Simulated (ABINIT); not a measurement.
# Quasiparticle gap of GaP (P6_3mc) in ABINIT, part 3 of 3

Aim: the G0W0 gap of GaP (P6_3mc) on LDA, step by step.

ABINIT 10.8.3; LDA and many-body steps on it, plane waves. Known limits of the many-body steps: not at the basis limit; no spin-orbit coupling; coarse k mesh.

So far. Step 3 (Bands along the symmetry lines): The gap is 1.189 eV, as in the run before at this level. Step 4 (Empty states on the mesh, 3×3×2 mesh, 95 bands): On this mesh the gap is 1.189 eV.

## 5. Screening, 3×3×2 mesh, 87 bands, screening to 108.8 eV

The RPA dielectric matrix is built and inverted for each q.

This step: RPA screening on LDA, plane waves, norm-conserving pseudopotentials.

Input file run.abi:

```
acell 3*1.0 Angstrom
rprim 
  3.841718884622 -0.000000000005 0.000000000000
  -1.920859442307 3.327026148284 0.000000000000
  0.000000000000 0.000000000000 6.332932730000
ntypat 2
znucl 31 15
natom 4
typat 1 1 2 2
xred 
  0.666666666667 0.333333333333 0.500054490000
  0.333333333333 0.666666666667 0.000054490000
  0.666666666667 0.333333333333 0.873945510000
  0.333333333333 0.666666666667 0.373945510000
pp_dirpath "pseudos"
pseudos "Ga.upf, P.upf"
ecut 45
ngkpt 3 3 2
nshiftk 1
shiftk 0 0 0
kptopt 1
chksymbreak 0
istwfk *1
occopt 1
irdwfk 1
optdriver 3
nband 87
ecuteps 4
inclvkb 2
awtr 1
symchi 1
indata_prefix "in"
outdata_prefix "out"
tmpdata_prefix "tmp"
```

On the command line:

```
$ OMP_NUM_THREADS=1 mpirun -n 4 abinit run.abi > log
```

Numbers of over 12 decimals in the logs are rounded to 6 here.

The program printed:

```text
.Version 10.8.3 of ABINIT. v10.8.2 released Aug 2026.

 Symmetries : space group P6_3 m c (#186); Bravais hP (primitive hexag.)
[... echo of the input left out ...]
== DATASET  1 ==================================================================
-   mpi_nproc: 4, omp_nthreads: 1 (-1 if OMP is not activated)

--- !DatasetInfo
iteration_state: {dtset: 1, }
dimensions: {natom: 4, nkpt: 6, mband: 87, nsppol: 1, nspinor: 1, nspden: 1, mpw: 7893, }
cutoff_energies: {ecut:  45.0, pawecutdg:  -1.0, }
electrons: {nelect:   5.20000000E+01, charge:   0.00000000E+00, occopt:   1.00000000E+00, tsmear:   1.00000000E-02, }

 SCREENING: Calculation of the susceptibility and dielectric matrices

 Based on a program developped by R.W. Godby, V. Olevano, G. Onida, and L. Reining.
 Incorporated in ABINIT by V. Olevano, G.-M. Rignanese, and M. Torrent.
.Using double precision arithmetic ; gwpc =  8

[... cell and pseudopotentials left out ...]
--------------------------------------------------------------------------------

 ==== K-mesh for the wavefunctions ====
 Number of points in the irreducible wedge :     6
[... list of points left out ...]
 Together with 12 symmetry operations and time-reversal symmetry
 yields    18 points in the full Brillouin Zone.

 ==== Q-mesh for the screening function ====
 Number of points in the irreducible wedge :     6
[... list of points left out ...]
 Together with 12 symmetry operations and time-reversal symmetry
 yields    18 points in the full Brillouin Zone.

 setmesh: FFT mesh size selected  =    25x   25x   48
          total number of points  =        30000

 vcoul_init : cutoff-mode = AUXILIARY_FUNCTION
 q-points for optical limit:   1
     1)      0.000010    0.000020    0.000030

- screening: taking advantage of time-reversal symmetry
- Maximum band index for partially occupied states nbvw = 26
- Remaining bands to be divided among processors   nbcw = 61
- Number of bands treated by each node ~15

 Number of electrons calculated from density =   52.0000; Expected =   52.0000
 average of density, n =  0.095196
 r_s =    1.3586
 omega_plasma =   29.7622 [eV]

 calculating chi0 at frequencies [eV] :
  1    0.000000E+00    0.000000E+00
  2    0.000000E+00    2.976224E+01

--------------------------------------------------------------------------------
  q-point number  1        q = ( 0.000000, 0.000000, 0.000000) [r.l.u.]
--------------------------------------------------------------------------------
[... chi0 elements left out ...]
 For q-point:  0.000010 0.000020 0.000030
  dielectric constant =  21.5596
  dielectric constant without local fields =  23.6049

  Average fulfillment of the sum rule on Im[epsilon] for q-point    1 :     29.64  [%]
[... wings left out ...]
  q-point number  2        q = ( 0.333333, 0.000000, 0.000000) [r.l.u.]
--------------------------------------------------------------------------------
[... chi0 elements left out ...]
  Average fulfillment of the sum rule on Im[epsilon] for q-point    2 :     32.04  [%]

 [... 4 further q-points ...]
```

Elapsed: 26 s, on 4 MPI ranks of Arm Neoverse V1, shared host; peak memory 1 GiB.

This step gave:

| Quantity | Value |
| --- | --- |
| ε∞ with local fields, on this mesh, along the program's q direction | 21.56 |
| the same without local fields | 23.60 |
| plasma frequency | 29.76 eV |
| plane waves in the screening matrix | 209 |

Local fields lower ε∞ by 9 %. On a Γ-centred mesh this coarse the value itself is usually too large, while a short band sum pulls it down.

## 6. Self-energy, 3×3×2 mesh, 87 bands, screening to 108.8 eV

The self-energy is evaluated for the states that the input lists, and the levels follow from it, in one-shot runs by the linearised quasiparticle equation.

This step: G0W0 on LDA, plane waves, norm-conserving pseudopotentials.

Changes to run.abi since step 5:

```diff
@@ -25,8 +25,15 @@
 irdwfk 1
-optdriver 3
+optdriver 4
 nband 87
+gwcalctyp 0
+ecutsigx 45
+symsigma 1
+nkptgw 1
+kptgw 
+  0.0000000000 0.0000000000 0.0000000000
+bdgw 
+  25 28
 ecuteps 4
-inclvkb 2
-awtr 1
-symchi 1
+irdscr 1
+ppmodel 1
 indata_prefix "in"
```

The program printed:

```text
.Version 10.8.3 of ABINIT. v10.8.2 released Aug 2026.

 Symmetries : space group P6_3 m c (#186); Bravais hP (primitive hexag.)
[... echo of the input left out ...]
== DATASET  1 ==================================================================
-   mpi_nproc: 4, omp_nthreads: 1 (-1 if OMP is not activated)

--- !DatasetInfo
iteration_state: {dtset: 1, }
dimensions: {natom: 4, nkpt: 6, mband: 87, nsppol: 1, nspinor: 1, nspden: 1, mpw: 7893, }
cutoff_energies: {ecut:  45.0, pawecutdg:  -1.0, }
electrons: {nelect:   5.20000000E+01, charge:   0.00000000E+00, occopt:   1.00000000E+00, tsmear:   1.00000000E-02, }

 SIGMA: Calculation of the GW corrections

 Based on a program developped by R.W. Godby, V. Olevano, G. Onida, and L. Reining.
 Incorporated in ABINIT by V. Olevano, G.-M. Rignanese, and M. Torrent.
.Using double precision arithmetic ; gwpc =  8

[... cell and pseudopotentials left out ...]
--------------------------------------------------------------------------------

 ==== K-mesh for the wavefunctions ====
 Number of points in the irreducible wedge :     6
[... list of points left out ...]
 Together with 12 symmetry operations and time-reversal symmetry
 yields    18 points in the full Brillouin Zone.

 ==== Q-mesh for screening function ====
 Number of points in the irreducible wedge :     6
[... list of points left out ...]
 Together with 12 symmetry operations and time-reversal symmetry
 yields    18 points in the full Brillouin Zone.

 vcoul_init : cutoff-mode = AUXILIARY_FUNCTION
 q-points for optical limit:   1
     1)      0.000010    0.000020    0.000030
 setmesh: FFT mesh size selected  =    45x   45x   80
          total number of points  =       162000

 Number of electrons calculated from density =   52.0000; Expected =   52.0000
 average of density, n =  0.095196
 r_s =    1.3586
 omega_plasma =   29.7622 [eV]

 === KS Band Gaps ===
  >>>> For spin  1
   Minimum direct gap =   1.1884 [eV], located at k-point      :   0.0000  0.0000  0.0000
   Fundamental gap    =   1.1884 [eV], Top of valence bands at :   0.0000  0.0000  0.0000
                                       Bottom of conduction at :   0.0000  0.0000  0.0000
 SIGMA fundamental parameters:
 PLASMON POLE MODEL  1
 number of plane-waves for SigmaX                 7825
 number of plane-waves for SigmaC and W            209
 number of plane-waves for wavefunctions          7825
 number of bands                                    87
 number of independent spin polarizations            1
 number of spinorial components                      1
 number of k-points in IBZ                           6
 number of q-points in IBZ                           6
 number of symmetry operations                      12
 number of k-points in BZ                           18
 number of q-points in BZ                           18
 number of frequencies for dSigma/dE                 9
 frequency step for dSigma/dE [eV]                0.25
 number of omega for Sigma on real axis              0
 max omega for Sigma on real axis  [eV]           0.00
 zcut for avoiding poles [eV]                     0.10

 EPSILON^-1 parameters (SCR file):
 dimension of the eps^-1 matrix on file            209
 dimension of the eps^-1 matrix used               209
 number of plane-waves for wavefunctions          7825
 number of bands                                    87
 number of q-points in IBZ                           6
 number of frequencies                               2
 number of real frequencies                          1
 number of imag frequencies                          1

 matrix elements of self-energy operator (all in [eV])

 Perturbative Calculation

--- !SelfEnergy_ee
iteration_state: {dtset: 1, }
kpoint     : [   0.000,    0.000,    0.000, ]
spin       : 1
KS_gap     :    1.188
QP_gap     :    2.206
Delta_QP_KS:    1.017
data: !SigmaeeData |
     Band     E0 <VxcDFT>   SigX SigC(E0)      Z dSigC/dE  Sig(E)    E-E0       E
       25   5.178 -13.249 -15.208   1.769   0.783  -0.277 -13.397  -0.148   5.030
       26   5.178 -13.249 -15.208   1.769   0.783  -0.277 -13.397  -0.148   5.030
       27   6.366 -12.238  -7.446  -3.703   0.798  -0.253 -11.369   0.869   7.236
       28   6.783 -13.132  -8.164  -3.746   0.792  -0.263 -12.165   0.967   7.750

== END DATASET(S) ==============================================================
================================================================================

 -outvars: echo values of variables after computation  --------
           etotal      0.0000000000E+00
            nband          87
             nkpt           6
          spgroup         186
 [... the other variables as echoed above ...]

 Calculation completed.
```

It took 5.1 s on 4 MPI ranks; peak memory 0.75 GiB.

Numbers from this step:

```
G0W0 gap on the points computed              : 2.206 eV
starting gap on the mesh                     : 1.189 eV
k of the valence top                         : 0, 0, 0
k of the conduction bottom                   : 0, 0, 0
Z at the valence top                         : 0.783
Z at the conduction bottom                   : 0.798
least direct G0W0 gap on the computed points : 2.206 eV
```

The gap on the mesh goes from 1.19 eV to 2.21 eV, a correction of +1.02 eV.

Limits: finite bands, cutoff and mesh; no spin-orbit coupling; coarse k mesh. v1 is the top filled band, c1 the lowest empty one. The levels before and after the correction (eV, zero at the valence-band top of each column):

```csv
,conduction bottom,valence top
Kohn-Sham,1.19,0.00
G0W0,2.21,0.00
```

```csv
,level,energy (eV)
Kohn-Sham,Γ v2-v1,0.000
Kohn-Sham,Γ c1,1.189
Kohn-Sham,Γ c2,1.605
G0W0,Γ v2-v1,0.000
G0W0,Γ c1,2.206
G0W0,Γ c2,2.720
```

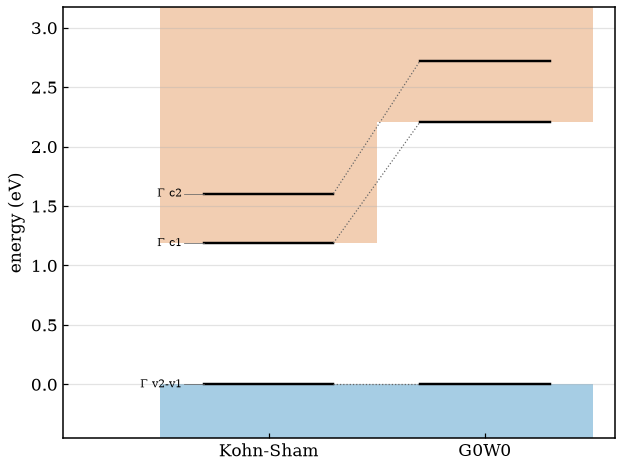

Levels before and after the correction. Shaded: valence and conduction bands.

## 7. Where the time went

Times are wall times on 4 MPI ranks of Arm Neoverse V1, shared host, good to a factor of about two.

```csv
step,time,share,memory (GiB)
ground state,85 s,31 %,0.44
bands along the symmetry lines,1.9 min,41 %,0.59
empty states on the mesh,46 s,17 %,0.37
screening,26 s,10 %,1
self-energy,5.1 s,2 %,0.75
```

## 8. Results

```json
{
 "LDA gap": "1.19 eV, direct",
 "G0W0 gap on the mesh": "2.21 eV",
 "GW settings": "3×3×2 mesh, 87 bands, screening to 108.8 eV, Godby-Needs plasmon pole",
 "known limits": "not at the basis limit; no spin-orbit coupling; coarse k mesh"
}
```

What this shows: G0W0 moves the gap on the mesh from 1.19 eV to 2.21 eV (+1.02 eV), with Z of 0.78 and 0.80 at the edges. Local fields lower the RPA ε∞ on this mesh from 23.60 to 21.56; a Γ-centred mesh this coarse tends to raise both, most where the direct gap is narrow, while a short band sum lowers them. Only 1 of the mesh's irreducible points was corrected, so a valley elsewhere could overtake. Bands and cutoff are finite, so the gap is not at the basis limit. The miss can reach some tenths of an eV and take either sign; the mesh is an error of its own. In the G0W0 run levels were corrected at 1 k point alone, so a gap called «on the mesh» is the least over those, and an edge elsewhere would be missed. The 3×3×2 mesh is coarse for this cell, which bears on the long-range parts of exchange and screening. The many-body steps are scalar-relativistic: spin-orbit coupling is not in them.

[Paths, hosts, dates, memory and timing lines, banners, echoed tables and standing remarks are left out of the program output.]

[Logs are printed without paths, hosts, clocks, repeated set-up lines and the standing remarks that a program may print on its own settings, such as how far it seeks lower states.]

[Runs of the session that timed out or met a known fault of the program may be left out.]

[Hosts, paths, dates, database ids (printed as entryN), source tags and the programs' standing remarks are cut or masked in the printed files.]

[G0W0 gaps are taken among the corrected bands and points alone; a level outside them can change the order at an edge.]

[Where the unnamed code stands beside ABINIT at settings called matched, ABINIT's density can come from a denser mesh and the files from another edition; pairs whose starting gaps differed by over 0.03 eV were left out, so agreement reads better than it is.]
